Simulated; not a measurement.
# CrSBr: exchange against distance

CrSBr in the orthorhombic space group Pmmn; a = 3.540 Å, b = 4.755 Å and c = 8.394 Å. The couplings belong to the ferromagnetic state, computed with PBE+U (a plane-wave cutoff of 420 eV and 8 × 6 × 4 k-points), with U = 3.5 eV on Cr d; the moments are 2.94 μB on Cr, counted near the atoms alone. They come from small turns of the moments, whose directions were held while everything else could respond. Energies follow E = −Σ J(ij) e(i)·e(j) over all i ≠ j (each pair enters twice) with unit vectors e; J > 0 favours parallel moments.

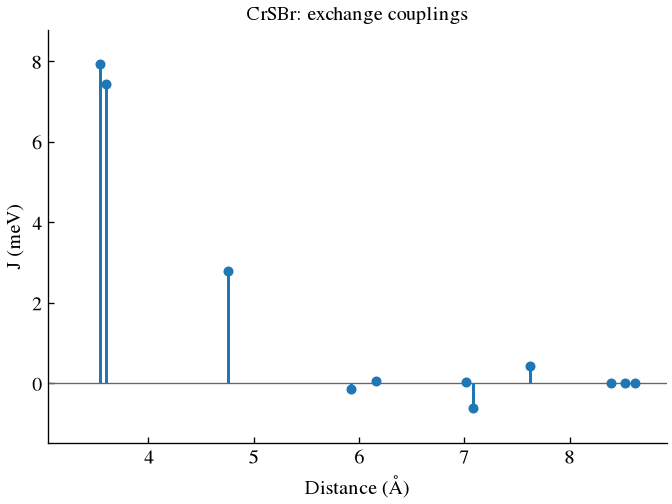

The couplings that matter, and how the neighbours point in this state:

| distance (Å) | parallel neighbours | antiparallel neighbours | J (meV) |
| --- | --- | --- | --- |
| 3.54 | 2 | 0 | 7.92 |
| 3.60 | 4 | 0 | 7.44 |
| 4.76 | 2 | 0 | 2.79 |
| 5.93 | 4 | 0 | −0.13 |
| 7.08 | 2 | 0 | −0.62 |
| 7.63 | 4 | 0 | 0.42 |

**Which pairs couple most strongly, and how do they want to align?** The strongest coupling, 7.92 meV, joins Cr–Cr pairs 3.54 Å apart (2 neighbours) and favours parallel moments.

**Add up the couplings of one atom, with a plus sign for parallel and a minus sign for antiparallel neighbours. Which ordering temperature does mean-field theory give?** The sum is 51.1 meV. Mean-field theory for classical spins gives T = 2 × 51.1 meV / (3 k_B) = 395 K. But these couplings join the atoms only into layers, and an isotropic model of layers alone has no transition above 0 K; weak couplings between them and anisotropy decide the real one.

As a check, the couplings were set against total energies of other collinear orders: the costliest of the four lies 67.7 meV a magnetic atom above this state in self-consistent runs, and 74.7 meV by the couplings. The real crystal has ferromagnetic layers that alternate in direction below about 132 K (arXiv:2007.10715); the couplings found here favour parallel layers instead, against experiment. The cell is a computed one from the Materials Project, not a measured one.

What the underlying runs cost (PBE+U, spin-polarised, CrSBr, cutoff 420 eV), all on 4 threads of Arm Neoverse V2, shared host:

| run | atoms | k-mesh | wall time |
| --- | --- | --- | --- |
| SCF | 6 | 8×6×4 | 23 s |
| SCF | 12 | 5×6×3 | 17 s |
| SCF | 12 | 8×3×4 | 18 s |
| SCF | 12 | 4×6×4 | 27 s |
| SCF, exchange couplings and bands, from a saved state | 6 | 8×6×4 | 3.5 min |

Each time is that of one step. Some steps read the files of earlier runs, which need not all be listed here.
